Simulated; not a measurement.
# Bands by layer and vacuum level of monolayer H-MoTe2, part 3 of 4

Aim: the bands that angle-resolved photoemission would see on monolayer H-MoTe2, and the vacuum level.

From the literature, measured:
- Band energy, valence band maximum at K minus valence band top at Gamma: 0.615 eV (ARPES (He I, 21.2 eV); pristine exfoliated monolayer, measured at 30-40 K). “Direct Measurement of the Electronic Structure and band gap nature of atomic-layer-thick 2H-MoTe2”, 2020, arxiv:2001.05894.
- Spin–orbit splitting, valence band spin splitting at K: 212 meV (ARPES, Gaussian fit of EDC; pristine exfoliated monolayer, measured at 30-40 K). “Direct Measurement of the Electronic Structure and band gap nature of atomic-layer-thick 2H-MoTe2”, 2020, arxiv:2001.05894.

DFT, PBE, plane-wave PAW, default files, scalar-relativistic (the session's first sound run).

So far, gap on the k-mesh (eV): step 2 (the crystal that the slab is cut from) 0.760.

### Step 4. Layer-resolved bands, DOS and potential (continued)

Maxima picked by a test of local sharpness, so broad peaks and shoulders can be missing; peaks within 0.45 eV of a curve's cut are left out. Valence peaks, by row:

```
photon energy (eV)  binding energy (eV)  height (% of the maximum within 13 eV)  main shell  its share (%)
              21.2                10.52                                   11.07       Mo 4d          86.63
              21.2                4.423                                   53.32       Mo 4d          56.78
              21.2                1.273                                   99.95       Mo 4d          73.38
              21.2               0.6726                                     100       Mo 4d          80.96
                60                10.62                                   36.62       Te 5s          70.09
                60                4.423                                   52.97       Mo 4d          57.71
                60                1.273                                   99.69       Mo 4d          74.29
                60               0.6726                                     100       Mo 4d          81.75
               150                10.62                                   60.19       Te 5s          82.16
               150                4.423                                   55.21       Mo 4d          52.67
               150                1.323                                     100       Mo 4d          70.11
               150               0.6726                                   98.39       Mo 4d          79.03
              1487                10.62                                   65.78       Te 5s          86.47
              1487                4.423                                   64.44       Te 5p          63.24
              1487                3.123                                   77.97       Te 5p          57.36
              1487                1.373                                     100       Mo 4d          48.66
              9252                10.62                                     100       Te 5s          96.79
              9252                4.473                                   44.17       Te 5p          83.61
              9252                3.223                                   53.44       Te 5p          75.28
              9252                1.423                                   53.55       Te 5p          81.01
```

From the valence-band maximum. The planar mean, electrostatic potential by z:

```
z (Å)  planar mean, electrostatic potential (eV)
    0                                       4.84
    1                                       4.84
    2                                       4.84
    3                                       4.84
    4                                       4.84
    5                                       4.78
    6                                       3.78
    7                                      -3.07
    8                                      -3.97
    9                                      -12.0
   10                                      -5.98
   11                                    -0.1000
   12                                     -0.875
   13                                       4.49
   14                                       4.82
   15                                       4.84
   16                                       4.84
   17                                       4.84
   18                                       4.84
```

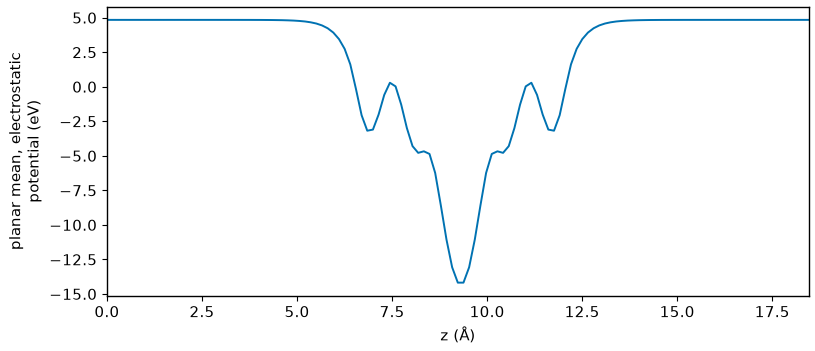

Planar mean, electrostatic potential, plotted against z.

Shapes are the site's partial DOS without matrix elements, which overweights lines from ligand s bands. The intensity, Mo L-beta2 by emission energy less the core level's binding energy, zero at the valence-band maximum; read off at these points:

```
emission energy less the core level's binding energy (eV)  intensity, Mo L-beta2 (% of the unpolarised maximum)
                                                    -14.0                                                  2.05
                                                    -13.0                                                  3.11
                                                    -12.0                                                  5.52
                                                    -11.0                                                  9.68
                                                    -10.0                                                  9.70
                                                     -9.0                                                  6.75
                                                     -8.0                                                  6.75
                                                     -7.0                                                  9.30
                                                     -6.0                                                  16.5
                                                     -5.0                                                  33.7
                                                     -4.0                                                  52.7
                                                     -3.0                                                  73.1
                                                     -2.0                                                  92.3
                                                     -1.2                                                 100.0
                                                     -1.0                                                  99.1
                                                      0.0                                                  65.8
                                                      1.0                                                  26.9
```

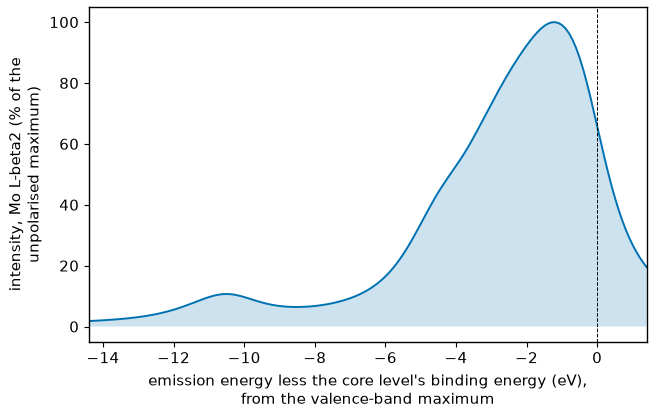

Intensity, Mo L-beta2, plotted against emission energy less the core level's binding energy.

Sums over each group's atoms; left-over states aren't shared out by site. Site centres, by row:

```
  group  element  shell  occupied states  centre of occupied part (eV)  centre up to the window's top (eV)
layer 1       Te     5s            1.799                        -10.12                              -9.278
layer 1       Te     5p            4.031                        -2.844                              -1.194
layer 1       Te     4d         0.003295                        -2.965                             -0.9665
layer 2       Mo     5s           0.5595                        -7.845                              -1.514
layer 2       Mo     4d            5.513                        -2.446                             -0.4002
layer 3       Te     5s            1.799                        -10.12                              -9.278
layer 3       Te     5p            4.031                        -2.844                              -1.194
layer 3       Te     4d         0.003295                        -2.965                             -0.9665
```

Window up to 6.0 eV. Shell moments, by row:

```
element  shell  occupied states an atom  centre of occupied part (eV)  rms width of occupied part (eV)  centre up to the window's top (eV)  rms width up to the window's top (eV)
     Te     5s                    1.799                        -10.12                            2.524                              -9.278                                  4.067
     Te     5p                    4.031                        -2.844                            1.854                              -1.194                                  3.028
     Mo     5s                   0.5595                        -7.845                            4.184                              -1.514                                  6.904
     Mo    5p*                    0.261                        -3.029                            2.891                               4.393                                  2.504
     Mo     4d                    5.513                        -2.446                            2.365                             -0.4002                                  2.992
```

Table of broadened DOS, unweighted empty DOS by E, zero at the valence-band maximum; read off at these points:

```
E (eV)  broadened DOS, unweighted empty DOS (states/eV/cell)
 0.000                                                1.6e-5
 0.250                                                6.1e-4
 0.500                                                0.0162
 0.750                                                 0.158
 1.000                                                 0.853
 1.250                                                  2.26
 1.500                                                  3.52
 1.750                                                  3.98
 1.852                                                  4.00
 2.000                                                  3.87
 2.250                                                  3.27
 2.500                                                  2.28
 2.750                                                  1.63
 3.000                                                  1.66
 3.250                                                  2.31
 3.452                                                  2.79
 3.500                                                  2.79
 3.750                                                  2.22
 4.000                                                  1.38
 4.250                                                  1.15
 4.500                                                  1.31
 4.750                                                  1.58
 5.000                                                  1.76
 5.250                                                  1.81
```

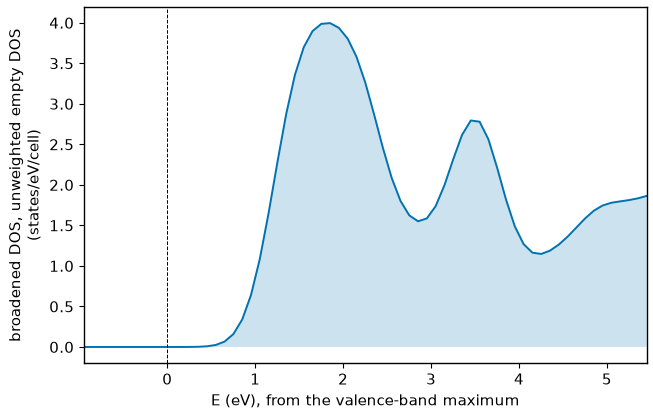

Broadened DOS, unweighted empty DOS against E.

Recipe: projected DOS times atomic cross section and asymmetry factor (linear light, 54.7° from the polarisation), occupied states only, Fermi edge at 300 K, a Lorentzian width of 0.1 eV growing by 0.03 eV per eV of binding energy, and a resolution of 0.6 eV. Each atom is damped by exp[−depth/(λ cos θ)], θ = 45° from the normal, λ from the universal curve. Curves are cut 10 eV under the photon energy, above any shell that the free atom's threshold puts out of reach, or at the lower edge of the window: 11.2 eV at 21.2 eV, 14.4 eV at 60 eV, 14.4 eV at 150 eV, 14.4 eV at 1486.7 eV and 14.4 eV at 9251.7 eV. A star in tables and legends marks shells that hold the states left over by the projection (1.1 % of the filled ones), a stand-in for orbitals that the files don't project on. Matrix elements of the solid and inelastic losses aren't modelled, nor non-dipole terms, which matter above 3 keV.

How the area divides among the shells (%):

```
shell  21.2 eV  60 eV  150 eV  1486.7 eV  9251.7 eV
Te 5s      0.2   12.5    21.5       23.6       49.6
Te 5p     29.2   22.9    23.6       39.3       44.0
Mo 5s      0.0    0.6     1.0        0.9        1.7
Mo 4d     70.4   63.0    53.7       35.8        4.5
```

Regions along c: top from 10.7 to 15.1 Å, middle from 8.4 to 10.2 Å.

States with weight above 0.08 nearest the zero at K of the zone, within the window kept, -5.5 to 4.3 eV (levels that the program groups as degenerate share a row):

```
E (eV)  weight, total  weight, top  weight, middle
 -4.41           1.00         0.31            0.15
 -3.84           1.00         0.29            0.24
 -3.00           1.00         0.39            0.06
 -2.93           1.00         0.23            0.47
 -1.78           1.00         0.24            0.39
  0.00           1.00         0.08            0.80
  1.16           1.00         0.03            0.83
  1.84           1.00         0.22            0.51
  2.58           1.00         0.10            0.72
  4.12           1.00         0.14            0.57
```

States with weight above 0.08 nearest the zero at Γ of the zone, within the window kept, -5.5 to 4.3 eV (levels that the program groups as degenerate share a row):

```
E (eV)  weight, total  weight, top  weight, middle
 -5.02           1.00         0.22            0.50
 -1.82           1.00         0.32            0.18
 -1.62           2.00         0.14            1.53
 -0.84           2.00         0.19            1.26
 -0.54           1.00         0.15            0.50
  3.15           2.00         0.62            0.47
  3.43           2.00         0.66            0.49
  4.12           1.00         0.31            0.06
```

States with weight above 0.08 nearest the zero at M of the zone, within the window kept, -5.5 to 4.3 eV (levels that the program groups as degenerate share a row):

```
E (eV)  weight, total  weight, top  weight, middle
 -3.34           1.00         0.20            0.53
 -2.27           1.00         0.17            0.47
 -1.69           1.00         0.28            0.33
 -0.77           1.00         0.14            0.59
 -0.25           1.00         0.30            0.23
  1.47           1.00         0.05            0.86
  1.78           1.00         0.08            0.76
  3.31           1.00         0.20            0.46
  3.70           1.00         0.28            0.40
  3.99           1.00         0.23            0.43
```

The largest force component on a free atom is 0.131 eV/Å. The relaxation held a dispersion term that this run leaves out, so the two needn't agree; the term doesn't enter the levels.

### Step 5. With spin–orbit coupling

This step: DFT, PBE, plane-wave PAW, default files, with spin-orbit coupling.

Spin–orbit coupling splits and shifts levels of heavy atoms, so the bands are solved again with spinors.

input.yaml reads:

```yaml
crystal:
  lattice:
    - [3.5182000002, 0.0, 0.0]
    - [-1.7591000001, 3.0468505758, 0.0]
    - [0.0, 0.0, 18.6051888]
  atoms:
    - { symbol: Te, position: [0.6666666667, 0.3333333333, 0.5973985551] }
    - { symbol: Mo, position: [0.3333333333, 0.6666666667, 0.5] }
    - { symbol: Te, position: [0.6666666667, 0.3333333333, 0.4026014449] }
kpoints:
  mp_grid: { grid: [12, 12, 1] }
  band_path:
    path:
      - [0.3333333333333, 0.3333333333333, 0.0]
      - [0.0, 0.0, 0.0]
      - [0.5, 0.0, 0.0]
      - [0.3333333333333, 0.3333333333333, 0.0]
    npoints: 20
scf:
  occupations: { method: fermi_dirac, width: 0.02 }
  n_extra_bands: 16
hamiltonian:
  xc: pbe
  pseudopotentials: { kind: paw_fr }
output:
  forces: true
  write_potential: true
  volumetric_format: []
  fatbands: true
magnetization:
  noncollinear: true
  spin_orbit: true
```

Command:

```console
$ dft run input.yaml --threads 2 --pin off --max-ram 4096MiB --backend cpu --events-out ev --progress --plain --runs-dir out
```

Numbers of over 12 decimals in the logs are rounded to 6 here.

Output:

```text
[...]
non-collinear run that drives no moment, with spin-orbit: no starting moment large enough to seed its density (crystal.atoms[].spin), no starting occupations that ask for one, no magnetisation constraint and no magnetic field, so the semilocal B_xc is pinned to zero
Crystal: 3 atoms, lattice volume = 199.437 Å³
Basis set: ecut = 420 eV, 3873 PW (Γ), exchange–correlation on 48×48×250 points (8 copies of the dense FFT grid, shifted against one another)
Bands: 62, of which v1, the nominal top of the filled ones, is band 46 counted from 1 (45 counted from 0)
Symmetry: 12 space group operations + 12 with time reversal
[...]
k-points: 19 of 144 (time reversal used)
Projection manifold: j_resolved (fully-relativistic pseudo-atomic orbitals)
[...]
SCF iter   1: F=—  HF=-18923.970154 eV  |F-HF|=—  |Δ(HF+E_count)|=         —  Δρ=3.02e-2  dr2=2.48e0  dr2_m=0.00e0 (ungated)  ethr=3.10e-3  |M|=0.00e0 ∫|m|=0.00e0 μB  |m|>n=0.0e0 m-floor=0.0e0 τ_xc=0.0e0  β_m=0.30  ⟨swp⟩=10.6  Hψ=6908  notcnv=0  defer=37
[...]
spin=Noncollinear: Resta preconditioning applied to the charge; magnetization (m_x, m_y, m_z) channels mix plain (no charge-response kernel on spin).
SCF iter   2: F=—  HF=-18923.499531 eV  |F-HF|=—  |Δ(HF+E_count)|=   4.71e-1  Δρ=1.35e-2  dr2=8.68e-1  dr2_m=0.00e0 (ungated)  ethr=3.10e-3  |M|=0.00e0 ∫|m|=0.00e0 μB  |m|>n=0.0e0 m-floor=0.0e0 τ_xc=0.0e0  β_m=0.35  ⟨swp⟩=2.3  Hψ=1754  notcnv=0  defer=160
[...]
SCF iter   9: F=-18923.311095 eV  HF=-18923.311095 eV  |F-HF|=7.82e-10  |Δ(HF+E_count)|=   5.95e-8  Δρ=1.34e-6  dr2=3.99e-9  dr2_m=0.00e0 (ungated)  ethr=2.17e-10  |M|=0.00e0 ∫|m|=0.00e0 μB  |m|>n=0.0e0 m-floor=0.0e0 τ_xc=0.0e0  ⟨swp⟩=21.2  Hψ=10416  notcnv=0
SCF 1 converged in 9 iterations: F = -18923.311095 eV  dr2 = 3.99e-9
[...]
SCF converged after 9 iterations
Magnetization: |M| = 0.0000 μB,  M = (+0.0000, +0.0000, +0.0000) μB
Absolute magnetization: 0.0000 μB (∫|m|)
  site 0: m = (+0.0000, +0.0000, +0.0000) μB, |m| = 0.0000 μB  (R = 1.12 Å)
  site 1: m = (+0.0000, +0.0000, +0.0000) μB, |m| = 0.0000 μB  (R = 1.12 Å)
  site 2: m = (+0.0000, +0.0000, +0.0000) μB, |m| = 0.0000 μB  (R = 1.12 Å)
Free energy (F): -18923.311095 eV
[...]
Internal energy: -18923.311095 eV  (E = F + TS)
E sigma→0 (E₀):  -18923.311095 eV
Fermi energy:    2.243173 eV
[...]
--- Forces (eV/Å), atoms counted from 1 ---
  atom   1  Te    -0.00000000     0.00000000     0.14305776
  atom   2  Mo    -0.00000000    -0.00000000     0.00000000
  atom   3  Te     0.00000000     0.00000000    -0.14305776
  max |Σ_I F_I| component: 1.85e-17 eV/Å
--- Band table (eV; the first three rows and the last of 19) ---
  k-point 0: bands = [... 42 lower, 0.8984, 0.8984, 1.1335, 1.1335, 4.4263, 4.4263, 4.7328, 4.7328, ... 12 higher]
  k-point 1: bands = [... 42 lower, 0.8865, 0.8865, 1.1316, 1.1316, 4.2253, 4.2253, 4.3480, 4.3480, ... 12 higher]
  k-point 2: bands = [... 42 lower, 0.7937, 0.7937, 1.0598, 1.0598, 3.5654, 3.5654, 3.8136, 3.8136, ... 12 higher]
  k-point 18: bands = [... 42 lower, -0.1747, -0.1465, 1.5171, 1.7348, 2.7547, 2.7912, 3.4321, 3.4997, ... 12 higher]
```

Elapsed: 2.1 min, on 2 threads of Arm Neoverse V2, shared host; peak memory 1.1 GiB; 4.3 min of CPU time.

This step gave:

```yaml
free_energy: -18923.3111 eV
fermi_energy: 2.243 eV
gap_on_the_k_mesh: 1.020 eV
gap_on_the_path: 1.020 eV
least_direct_gap_on_the_path: 1.020 eV
valence_top_on_path: 0 eV
ionisation_potential_upper_face: 4.711 eV
upper_vacuum_level_less_the_lowest_empty_level_kohn_sham_affinity: 3.691 eV
ionisation_potential_lower_face: 4.711 eV
```

The electronic bands at the labelled points (eV, zero at the valence-band maximum; v1 is the highest filled band, c1 the lowest empty one):

```
point     v4     v3     v2     v1    c1    c2    c3    c4
    K  -1.91  -1.88  -0.22   0.00  1.02  1.06  1.70  1.76
    Γ  -0.84  -0.84  -0.60  -0.60  2.69  2.69  3.00  3.00
    M  -0.88  -0.88  -0.34  -0.34  1.34  1.34  1.67  1.67
    K  -1.91  -1.88  -0.22   0.00  1.02  1.06  1.70  1.76
```

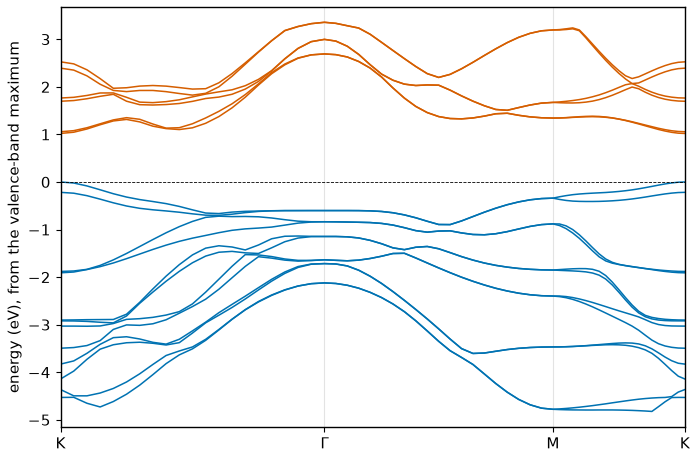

Electronic bands along the path; lines of filled and empty bands in two colours.

The two runs compared:

```
                                                                quantity  this run  base run  difference
                                   ionisation potential, upper face (eV)    4.7106    4.8419      -0.131
upper vacuum level less the lowest empty level (Kohn–Sham affinity) (eV)    3.6907     3.687     0.00370
                                                  gap on the k-mesh (eV)    1.0199    1.1549      -0.135
```

One result that differs is the gap on the k-mesh, 1.02 eV against 1.15 eV.

(Part 3 of 4 ends here.)

[Logs are printed without paths, hosts, clocks, repeated set-up lines and the standing remarks that a program may print on its own settings, such as how far it seeks lower states.]

[Hosts, paths, dates, database ids (printed as entryN), source tags and the programs' standing remarks are cut or masked in the printed files.]

[Maps of the electrostatic potential energy from the program leave out the sawtooth potential of an applied field or a dipole correction, so their vacuum need not be flat; work functions include it.]
